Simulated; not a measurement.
# C3H8BF: one molecule under many settings

How do the results and run time of C3H8BF respond when the settings are drawn wide?

The runs use an electronic-structure code, Gaussian basis; the settings change from run to run.

## 1. The molecule

The geometry comes from an earlier relaxation with PBE0-D4 in a triple-zeta def2 set; it is a stationary point, not always the lowest conformer.

SMILES `BC(C)(C)F`, 13 atoms, charge 0, spin multiplicity 1.

Atoms are counted from 1 here; the program's logs count them from 0.

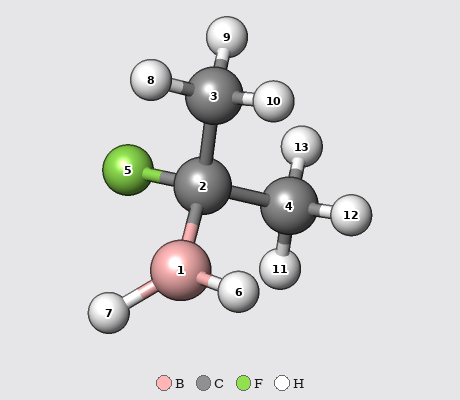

The structure; boron pink, carbon grey, fluorine green, hydrogen white; atoms are numbered from 1 in the order of the file.

## 2. B97M-V/cc-pVDZ

Set apart from the defaults: charge +1, multiplicity 2.

File in.yaml:

```yaml
crystal:
  periodic: [false, false, false]
  atoms:
    - {symbol: B, position_ang: [-1.065823, 1.121868, -0.368672]}
    - {symbol: C, position_ang: [0.170195, 0.167396, -0.310358]}
    - {symbol: C, position_ang: [0.913629, 0.339079, 1.008225]}
    - {symbol: C, position_ang: [-0.257584, -1.279510, -0.518912]}
    - {symbol: F, position_ang: [1.090251, 0.468181, -1.334645]}
    - {symbol: H, position_ang: [-1.931318, 0.976033, 0.444255]}
    - {symbol: H, position_ang: [-1.152744, 1.976912, -1.196286]}
    - {symbol: H, position_ang: [1.253366, 1.368644, 1.141482]}
    - {symbol: H, position_ang: [1.792513, -0.311344, 1.012507]}
    - {symbol: H, position_ang: [0.275025, 0.071966, 1.851881]}
    - {symbol: H, position_ang: [-0.757330, -1.410907, -1.481266]}
    - {symbol: H, position_ang: [-0.937071, -1.601355, 0.272061]}
    - {symbol: H, position_ang: [0.627188, -1.921760, -0.505574]}
basis:
  gaussian: {orbitals: cc-pVDZ}
total_charge: 1
magnetization: {spin_polarized: true, initial_magnetization: 1}
hamiltonian: {xc: {name: B97M-V}}
output: {forces: true}
```

The run is started by

```sh
$ dft run in.yaml --threads 4 --pin off --events-out ev --progress --plain --max-ram 10444MiB
```

Standard output, shortened:

```text
Functional definition: B97M-V
  name "B97M-V"
  cite "Mardirossian & Head-Gordon, J. Chem. Phys. 142, 074111 (2015) doi:10.1063/1.4907719"
  cite "Becke, J. Chem. Phys. 107, 8554 (1997) doi:10.1063/1.475007"
  cite "Vydrov & Van Voorhis, J. Chem. Phys. 133, 244103 (2010) doi:10.1063/1.3521275"
  # Of w^i u^j: cxij and so on, Table III.
[...]
  gx(w, u) = cx00 + cx01*u + cx02*u^2 + (cx10 + cx11*u)*w
  gss(w, u) = css00 + css02*u^2 + css10*w + (css32*w^3 + css42*w^4)*u^2
  gos(w, u) = cos00 + cos01*u + cos03*u^3 + cos10*w + cos32*w^3*u^2
[...]
      + integral(e_c_pw_mod_opposite_spin*gos(b97_w_opposite, b97_u_opposite)) + vv10(b, c)
1294 factors; their error is unknown
[...]
mean field -6623.26095372 eV, -243.4003506417 hartree, gradient 5.1e-5 eV, S^2 0.751551; 5 other end points of the search recorded, 0 dependent functions left out
[...]
reference -6623.26100326 eV, -243.4003524621 hartree; 20, 19 occupied and 90, 91 virtual orbitals, 1294 factors
Total energy: -6623.26100326 eV, -243.4003524621 hartree
Atom 0 at    -1.065823     1.121868    -0.368672 Å, force    -2.413487     1.518679     0.261015 eV/Å
Atom 1 at     0.170195     0.167396    -0.310358 Å, force     4.690624    -2.893231    -0.562068 eV/Å
Atom 2 at     0.913629     0.339079     1.008225 Å, force    -0.898956     1.459967     0.546099 eV/Å
Atom 3 at    -0.257584    -1.279510    -0.518912 Å, force    -1.687482     0.377413    -0.481772 eV/Å
Atom 4 at     1.090251     0.468181    -1.334645 Å, force    -1.288648     0.072481     0.913369 eV/Å
Atom 5 at    -1.931318     0.976033     0.444255 Å, force     0.334849    -0.451388     0.215486 eV/Å
Atom 6 at    -1.152744     1.976912    -1.196286 Å, force     0.584972    -0.123046    -0.320095 eV/Å
Atom 7 at     1.253366     1.368644     1.141482 Å, force     0.238517     0.054429     0.196670 eV/Å
Atom 8 at     1.792513    -0.311344     1.012507 Å, force     0.213801    -0.142621    -0.500188 eV/Å
Atom 9 at     0.275025     0.071966     1.851881 Å, force    -0.156635     0.050961    -0.036661 eV/Å
Atom 10 at    -0.757330    -1.410907    -1.481266 Å, force    -0.008833    -0.288683    -0.128114 eV/Å
Atom 11 at    -0.937071    -1.601355     0.272061 Å, force    -0.098250     0.129705     0.038276 eV/Å
Atom 12 at     0.627188    -1.921760    -0.505574 Å, force     0.489527     0.235333    -0.142017 eV/Å
Dipole moment:    -0.352662    -0.073639     0.349741 e Å
```

Wall time 11 s (4 threads of Arm Neoverse V1, shared host); peak memory 0.45 GiB.

Largest force 5.540 eV/Å, ⟨S²⟩ 0.752.

## 3. PBE/aug-cc-pVDZ

This run has high accuracy, the search for lower states set to full.

Changes to in.yaml since step 2:

```diff
@@ -17,6 +17,6 @@
 basis:
-  gaussian: {orbitals: cc-pVDZ}
-total_charge: 1
-magnetization: {spin_polarized: true, initial_magnetization: 1}
-hamiltonian: {xc: {name: B97M-V}}
+  gaussian: {orbitals: aug-cc-pVDZ}
+hamiltonian: {xc: {name: PBE}}
+accuracy: high
+scf: {lower_state_search: full}
 output: {forces: true}
```

The command is unchanged.

Standard output, shortened:

```text
Functional definition: PBE
  name "PBE"
  cite "Perdew, Burke & Ernzerhof, Phys. Rev. Lett. 77, 3865 (1996) doi:10.1103/PhysRevLett.77.3865"
  parent pbe
[...]
3708 factors; integrals over basis functions are off by at most 3.1e-9 eV
[...]
mean field -6626.22402241 eV, -243.5092414075 hartree, gradient 4.1e-8 eV, S^2 0.000000; 0 other end points of the search recorded, 0 dependent functions left out
[...]
reference -6626.22403540 eV, -243.5092418850 hartree; 20, 20 occupied and 167, 167 virtual orbitals, 3708 factors
Total energy: -6626.22403540 eV, -243.5092418850 hartree
Atom 0 at    -1.065823     1.121868    -0.368672 Å, force     0.094193    -0.071518     0.003444 eV/Å
Atom 1 at     0.170195     0.167396    -0.310358 Å, force    -0.542237     0.001978     0.411410 eV/Å
Atom 2 at     0.913629     0.339079     1.008225 Å, force    -0.044720     0.056802     0.000281 eV/Å
Atom 3 at    -0.257584    -1.279510    -0.518912 Å, force    -0.058022     0.035824    -0.018979 eV/Å
Atom 4 at     1.090251     0.468181    -1.334645 Å, force     0.690581     0.235332    -0.778981 eV/Å
Atom 5 at    -1.931318     0.976033     0.444255 Å, force    -0.261497    -0.043527     0.244973 eV/Å
Atom 6 at    -1.152744     1.976912    -1.196286 Å, force    -0.026584     0.254436    -0.246030 eV/Å
Atom 7 at     1.253366     1.368644     1.141482 Å, force     0.147798     0.418806     0.072990 eV/Å
Atom 8 at     1.792513    -0.311344     1.012507 Å, force     0.374775    -0.275892     0.006827 eV/Å
Atom 9 at     0.275025     0.071966     1.851881 Å, force    -0.254130    -0.109765     0.364973 eV/Å
Atom 10 at    -0.757330    -1.410907    -1.481266 Å, force    -0.208547    -0.073446    -0.391948 eV/Å
Atom 11 at    -0.937071    -1.601355     0.272061 Å, force    -0.285028    -0.151240     0.325130 eV/Å
Atom 12 at     0.627188    -1.921760    -0.505574 Å, force     0.373418    -0.277788     0.005908 eV/Å
Dipole moment:    -0.163313    -0.172087     0.307925 e Å
```

It took 12 s on 4 threads of Arm Neoverse V1, shared host; peak memory 0.99 GiB.

Largest force 1.067 eV/Å, dipole 1.87 D.

## 4. PBE0-DH/aug-cc-pVTZ

This run has the search for lower states set to full.

Changes to in.yaml since step 3:

```diff
@@ -17,5 +17,4 @@
 basis:
-  gaussian: {orbitals: aug-cc-pVDZ}
-hamiltonian: {xc: {name: PBE}}
-accuracy: high
+  gaussian: {orbitals: aug-cc-pVTZ}
+hamiltonian: {xc: {name: PBE0-DH}}
 scf: {lower_state_search: full}
```

Same command.

Standard output, shortened:

```text
Functional definition: PBE0-DH
  name "PBE0-DH"
  cite "Brémond & Adamo, J. Chem. Phys. 135, 024106 (2011) doi:10.1063/1.3604569"
  cite "Perdew, Burke & Ernzerhof, Phys. Rev. Lett. 77, 3865 (1996) doi:10.1103/PhysRevLett.77.3865"
[...]
2347 factors; integrals over basis functions are off by at most 9.7e-4 eV
[...]
mean field -6625.55473401 eV, -243.4846455126 hartree, gradient 8.6e-6 eV, S^2 0.000000; 0 other end points of the search recorded, 0 dependent functions left out
5 core orbitals not correlated: weight in the atoms' cores, before any rotation towards them, 1.000 or more for the frozen orbitals, at most 0.000 for the correlated occupied ones
reference -6625.55476479 eV, -243.4846466437 hartree; 15, 15 occupied and 394, 394 virtual orbitals, 2347 factors
second order -29.41132786 eV of doubles, -0.00000000 eV of singles
[...]
Atom 3 at    -0.257584    -1.279510    -0.518912 Å, force     0.027857    -0.025890    -0.010486 eV/Å
Atom 4 at     1.090251     0.468181    -1.334645 Å, force    -0.160520    -0.047472     0.173498 eV/Å
Atom 5 at    -1.931318     0.976033     0.444255 Å, force     0.077208     0.003393    -0.062305 eV/Å
Atom 6 at    -1.152744     1.976912    -1.196286 Å, force     0.008802    -0.070484     0.066703 eV/Å
Atom 7 at     1.253366     1.368644     1.141482 Å, force    -0.047167    -0.129506    -0.024701 eV/Å
Atom 8 at     1.792513    -0.311344     1.012507 Å, force    -0.117224     0.082995    -0.004026 eV/Å
Atom 9 at     0.275025     0.071966     1.851881 Å, force     0.069249     0.030884    -0.116523 eV/Å
Atom 10 at    -0.757330    -1.410907    -1.481266 Å, force     0.064933     0.025439     0.121446 eV/Å
Atom 11 at    -0.937071    -1.601355     0.272061 Å, force     0.086721     0.054790    -0.093786 eV/Å
Atom 12 at     0.627188    -1.921760    -0.505574 Å, force    -0.113624     0.087785     0.000313 eV/Å
Dipole moment:    -0.189866    -0.165079     0.320726 e Å
```

Wall time 52 s (4 threads of Arm Neoverse V1, shared host); peak memory 2.5 GiB.

Largest force 0.241 eV/Å, dipole 1.96 D.

## 5. revPBE0/aug-pcseg-2

Options: charge -1, multiplicity 2, atoms shaken by 0.15 Å, a grid of angular degree 47, a point charge of 2.00 e beside it, D3(BJ) dispersion.

File in.yaml:

```yaml
crystal:
  periodic: [false, false, false]
  atoms:
    - {symbol: B, position_ang: [-0.943262, 1.521402, -0.277084]}
    - {symbol: C, position_ang: [0.304955, 0.050897, -0.166849]}
    - {symbol: C, position_ang: [0.934333, 0.465311, 0.916096]}
    - {symbol: C, position_ang: [-0.238847, -1.191613, -0.349756]}
    - {symbol: F, position_ang: [1.165850, 0.475452, -1.375816]}
    - {symbol: H, position_ang: [-1.874970, 1.130438, 0.390891]}
    - {symbol: H, position_ang: [-1.047928, 1.887821, -1.127916]}
    - {symbol: H, position_ang: [1.165407, 1.362115, 1.148137]}
    - {symbol: H, position_ang: [1.779138, -0.348872, 1.119685]}
    - {symbol: H, position_ang: [0.257648, -0.030677, 1.695851]}
    - {symbol: H, position_ang: [-0.727788, -1.627761, -1.240228]}
    - {symbol: H, position_ang: [-0.727970, -1.397781, 0.217560]}
    - {symbol: H, position_ang: [0.789376, -2.142159, -0.430639]}
basis:
  gaussian: {orbitals: aug-pcseg-2, final_grid: {core_spheres: 20, valence_spheres: 16, degree: 47}, point_charges: [{charge: 2.00, position_ang: [5.991, 0.535, 0.365]}]}
total_charge: -1
magnetization: {spin_polarized: true, initial_magnetization: 1}
hamiltonian: {xc: {name: revPBE0}, dispersion: d3bj}
```

Same command.

Standard output, shortened:

```text
Functional definition: revPBE0
  name "revPBE0"
  cite "Zhang & Yang, Phys. Rev. Lett. 80, 890 (1998) doi:10.1103/PhysRevLett.80.890"
  cite "Adamo & Barone, J. Chem. Phys. 110, 6158 (1999) doi:10.1063/1.478522"
  cite "Perdew, Burke & Ernzerhof, Phys. Rev. Lett. 77, 3865 (1996) doi:10.1103/PhysRevLett.77.3865"
[...]
1495 factors; their error is unknown
[...]
a density is far from that of the atoms, so the factors are made again for it
2900 factors; integrals over basis functions are off by at most 8.6e-4 eV
mean field -6638.63521883 eV, -243.9653444636 hartree, gradient 5.4e-5 eV, S^2 0.752044; 0 other end points of the search recorded, 0 dependent functions left out
reference -6638.63529842 eV, -243.9653473883 hartree; 21, 20 occupied and 393, 394 virtual orbitals, 2900 factors
Total energy: -6639.18515337 eV, -243.9855541850 hartree
```

It took 2.4 min on 4 threads of Arm Neoverse V1, shared host; peak memory 3.1 GiB.

⟨S²⟩ 0.752.

## 6. r2SCAN0/STO-3G

Set apart from the defaults: charge -1, multiplicity 2, coordinates scaled by 1.12, D3(BJ) with three-body dispersion.

File in.yaml:

```yaml
crystal:
  periodic: [false, false, false]
  atoms:
    - {symbol: B, position_ang: [-1.193722, 1.256492, -0.412912]}
    - {symbol: C, position_ang: [0.190618, 0.187483, -0.347600]}
    - {symbol: C, position_ang: [1.023265, 0.379768, 1.129212]}
    - {symbol: C, position_ang: [-0.288494, -1.433051, -0.581181]}
    - {symbol: F, position_ang: [1.221081, 0.524363, -1.494802]}
    - {symbol: H, position_ang: [-2.163076, 1.093157, 0.497566]}
    - {symbol: H, position_ang: [-1.291073, 2.214142, -1.339840]}
    - {symbol: H, position_ang: [1.403770, 1.532881, 1.278460]}
    - {symbol: H, position_ang: [2.007615, -0.348705, 1.134008]}
    - {symbol: H, position_ang: [0.308028, 0.080602, 2.074107]}
    - {symbol: H, position_ang: [-0.848209, -1.580216, -1.659018]}
    - {symbol: H, position_ang: [-1.049519, -1.793518, 0.304709]}
    - {symbol: H, position_ang: [0.702451, -2.152372, -0.566243]}
basis:
  gaussian: {orbitals: STO-3G}
total_charge: -1
magnetization: {spin_polarized: true, initial_magnetization: 1}
hamiltonian: {xc: {name: r2SCAN0}, dispersion: d3bjatm}
output: {forces: true}
```

Same command.

Standard output, shortened:

```text
Functional definition: r2SCAN0
  name "r2SCAN0"
  cite "Bursch, Neugebauer, Ehlert & Grimme, J. Chem. Phys. 156, 134105 (2022) doi:10.1063/5.0086040"
  cite "Furness, Kaplan, Ning, Perdew & Sun, J. Phys. Chem. Lett. 11, 8208 (2020) doi:10.1021/acs.jpclett.0c02405"
  cite "Furness, Kaplan, Ning, Perdew & Sun, J. Phys. Chem. Lett. 11, 9248 (2020) doi:10.1021/acs.jpclett.0c03077"
  parent r2scan
[...]
460 factors; integrals over basis functions are off by at most 3.1e-5 eV
[...]
mean field -6537.05365566 eV, -240.2322908715 hartree, gradient 1.7e-5 eV, S^2 0.760996; 0 other end points of the search recorded, 0 dependent functions left out
[...]
reference -6537.05366151 eV, -240.2322910863 hartree; 21, 20 occupied and 12, 13 virtual orbitals, 460 factors
Total energy: -6537.12606491 eV, -240.2349518621 hartree
[...]
Atom 3 at    -0.288494    -1.433051    -0.581181 Å, force     0.787042    -0.847349     0.153033 eV/Å
Atom 4 at     1.221081     0.524363    -1.494802 Å, force    -3.119901    -1.434093     3.911581 eV/Å
Atom 5 at    -2.163076     1.093157     0.497566 Å, force     2.680309     0.346729    -2.407160 eV/Å
Atom 6 at    -1.291073     2.214142    -1.339840 Å, force     0.400487    -2.645292     2.462278 eV/Å
Atom 7 at     1.403770     1.532881     1.278460 Å, force    -1.296651    -3.679422    -0.558982 eV/Å
Atom 8 at     2.007615    -0.348705     1.134008 Å, force    -2.830324     2.236478     0.358643 eV/Å
Atom 9 at     0.308028     0.080602     2.074107 Å, force     2.255282     0.949176    -3.027654 eV/Å
Atom 10 at    -0.848209    -1.580216    -1.659018 Å, force     1.786231     0.581930     3.462939 eV/Å
Atom 11 at    -1.049519    -1.793518     0.304709 Å, force     2.423806     1.174345    -2.810529 eV/Å
Atom 12 at     0.702451    -2.152372    -0.566243 Å, force    -3.145575     1.807140    -0.056504 eV/Å
Dipole moment:     0.933706    -0.871479     0.203559 e Å
```

Wall time 1.9 s (4 threads of Arm Neoverse V1, shared host); peak memory 0.45 GiB.

Largest force 5.205 eV/Å, ⟨S²⟩ 0.761.

## 7. B2PLYP/def2-mTZVPP

Set apart from the defaults: multiplicity 3, atoms shaken by 0.15 Å, high accuracy, the search for lower states set to off.

File in.yaml:

```yaml
crystal:
  periodic: [false, false, false]
  atoms:
    - {symbol: B, position_ang: [-0.910922, 1.688839, -0.474015]}
    - {symbol: C, position_ang: [0.167797, -0.005259, -0.406398]}
    - {symbol: C, position_ang: [0.982698, 0.526168, 0.952135]}
    - {symbol: C, position_ang: [-0.251524, -1.237280, -0.454028]}
    - {symbol: F, position_ang: [1.023475, 0.516836, -1.463906]}
    - {symbol: H, position_ang: [-2.153344, 1.095452, 0.627347]}
    - {symbol: H, position_ang: [-1.116740, 1.878489, -1.189225]}
    - {symbol: H, position_ang: [1.246821, 1.300977, 0.945086]}
    - {symbol: H, position_ang: [1.885762, -0.111905, 1.166696]}
    - {symbol: H, position_ang: [0.381367, -0.162996, 1.911559]}
    - {symbol: H, position_ang: [-0.911159, -1.756653, -1.687701]}
    - {symbol: H, position_ang: [-1.127898, -1.542537, 0.524844]}
    - {symbol: H, position_ang: [0.801872, -2.085795, -0.824460]}
basis:
  gaussian: {orbitals: def2-mTZVPP}
magnetization: {spin_polarized: true, initial_magnetization: 2}
hamiltonian: {xc: {name: B2PLYP}}
accuracy: high
scf: {lower_state_search: off}
output: {forces: true}
```

Same command.

Standard output, shortened:

```text
Functional definition: B2PLYP
  name "B2PLYP"
  cite "Grimme, J. Chem. Phys. 124, 034108 (2006) doi:10.1063/1.2148954"
  cite "Becke, Phys. Rev. A 38, 3098 (1988) doi:10.1103/PhysRevA.38.3098"
  cite "Lee, Yang & Parr, Phys. Rev. B 37, 785 (1988) doi:10.1103/PhysRevB.37.785"
[...]
3206 factors; integrals over basis functions are off by at most 1.9e-8 eV
[...]
mean field -6605.02722459 eV, -242.7302734555 hartree, gradient 9.4e-8 eV, S^2 2.034991; 0 other end points of the search recorded, 0 dependent functions left out
5 core orbitals not correlated: weight in the atoms' cores, before any rotation towards them, 1.000 or more for the frozen orbitals, at most 0.000 for the correlated occupied ones
reference -6605.02725372 eV, -242.7302745259 hartree; 16, 14 occupied and 119, 121 virtual orbitals, 3206 factors
second order -25.57241644 eV of doubles, -0.00000000 eV of singles
[...]
Atom 4 at     1.023475     0.516836    -1.463906 Å, force    -1.260571    -1.325625     0.528392 eV/Å
Atom 5 at    -2.153344     1.095452     0.627347 Å, force     2.239178     0.773114    -1.950577 eV/Å
Atom 6 at    -1.116740     1.878489    -1.189225 Å, force    -9.225076     8.339192   -32.346300 eV/Å
Atom 7 at     1.246821     1.300977     0.945086 Å, force     5.470269    20.690027     0.353552 eV/Å
Atom 8 at     1.885762    -0.111905     1.166696 Å, force    -0.266942     0.313285    -1.393405 eV/Å
Atom 9 at     0.381367    -0.162996     1.911559 Å, force     1.073761     3.523654    -2.455532 eV/Å
Atom 10 at    -0.911159    -1.756653    -1.687701 Å, force     1.491496     2.175983     3.561290 eV/Å
Atom 11 at    -1.127898    -1.542537     0.524844 Å, force     3.418136     0.739207    -3.237141 eV/Å
Atom 12 at     0.801872    -2.085795    -0.824460 Å, force    -2.895304     2.253428     1.970709 eV/Å
Dipole moment:     0.145343    -0.702938     0.165886 e Å
Checks for a lower state left out: starts, cluster_reference, orbital_swaps, neighbouring_geometries, increment
```

Run time: 39 s. Hardware: 4 threads of Arm Neoverse V1, shared host; peak memory 1.1 GiB.

Largest force 36.133 eV/Å, dipole 3.54 D, ⟨S²⟩ 2.035.

## 8. BLYP/aug-pcseg-2

This run has D3(BJ) dispersion.

File in.yaml:

```yaml
crystal:
  periodic: [false, false, false]
  atoms:
    - {symbol: B, position_ang: [-1.065823, 1.121868, -0.368672]}
    - {symbol: C, position_ang: [0.170195, 0.167396, -0.310358]}
    - {symbol: C, position_ang: [0.913629, 0.339079, 1.008225]}
    - {symbol: C, position_ang: [-0.257584, -1.279510, -0.518912]}
    - {symbol: F, position_ang: [1.090251, 0.468181, -1.334645]}
    - {symbol: H, position_ang: [-1.931318, 0.976033, 0.444255]}
    - {symbol: H, position_ang: [-1.152744, 1.976912, -1.196286]}
    - {symbol: H, position_ang: [1.253366, 1.368644, 1.141482]}
    - {symbol: H, position_ang: [1.792513, -0.311344, 1.012507]}
    - {symbol: H, position_ang: [0.275025, 0.071966, 1.851881]}
    - {symbol: H, position_ang: [-0.757330, -1.410907, -1.481266]}
    - {symbol: H, position_ang: [-0.937071, -1.601355, 0.272061]}
    - {symbol: H, position_ang: [0.627188, -1.921760, -0.505574]}
basis:
  gaussian: {orbitals: aug-pcseg-2}
hamiltonian: {xc: {name: BLYP}, dispersion: d3bj}
output: {forces: true}
```

Same command.

Standard output, shortened:

```text
Functional definition: BLYP
  name "BLYP"
  cite "Becke, Phys. Rev. A 38, 3098 (1988) doi:10.1103/PhysRevA.38.3098"
  cite "Lee, Yang & Parr, Phys. Rev. B 37, 785 (1988) doi:10.1103/PhysRevB.37.785"
[...]
1495 factors; their error is unknown
[...]
mean field -6634.21432200 eV, -243.8028795017 hartree, gradient 7.7e-6 eV, S^2 0.000000; 0 other end points of the search recorded, 0 dependent functions left out
[...]
reference -6634.21476952 eV, -243.8028959476 hartree; 20, 20 occupied and 394, 394 virtual orbitals, 1495 factors
Total energy: -6634.71437498 eV, -243.8212561097 hartree
Atom 0 at    -1.065823     1.121868    -0.368672 Å, force    -0.159153     0.109175     0.006956 eV/Å
Atom 1 at     0.170195     0.167396    -0.310358 Å, force    -0.706342     0.104110     0.430111 eV/Å
Atom 2 at     0.913629     0.339079     1.008225 Å, force     0.152897     0.058277     0.341302 eV/Å
Atom 3 at    -0.257584    -1.279510    -0.518912 Å, force    -0.140739    -0.347846    -0.042616 eV/Å
Atom 4 at     1.090251     0.468181    -1.334645 Å, force     0.771595     0.259545    -0.867073 eV/Å
Atom 5 at    -1.931318     0.976033     0.444255 Å, force     0.005385     0.011538    -0.016223 eV/Å
Atom 6 at    -1.152744     1.976912    -1.196286 Å, force    -0.002554    -0.006236     0.008074 eV/Å
Atom 7 at     1.253366     1.368644     1.141482 Å, force     0.050851     0.129134     0.035588 eV/Å
Atom 8 at     1.792513    -0.311344     1.012507 Å, force     0.126332    -0.086377     0.014182 eV/Å
Atom 9 at     0.275025     0.071966     1.851881 Å, force    -0.058771    -0.028332     0.122635 eV/Å
Atom 10 at    -0.757330    -1.410907    -1.481266 Å, force    -0.068823    -0.035858    -0.120523 eV/Å
Atom 11 at    -0.937071    -1.601355     0.272061 Å, force    -0.085866    -0.065349     0.087618 eV/Å
Atom 12 at     0.627188    -1.921760    -0.505574 Å, force     0.115188    -0.101780    -0.000031 eV/Å
Dipole moment:    -0.171142    -0.168750     0.310357 e Å
```

Wall time 7 s (4 threads of Arm Neoverse V1, shared host); peak memory 0.79 GiB.

Largest force 1.189 eV/Å, dipole 1.89 D.

(Part 1 of 2 ends here.)
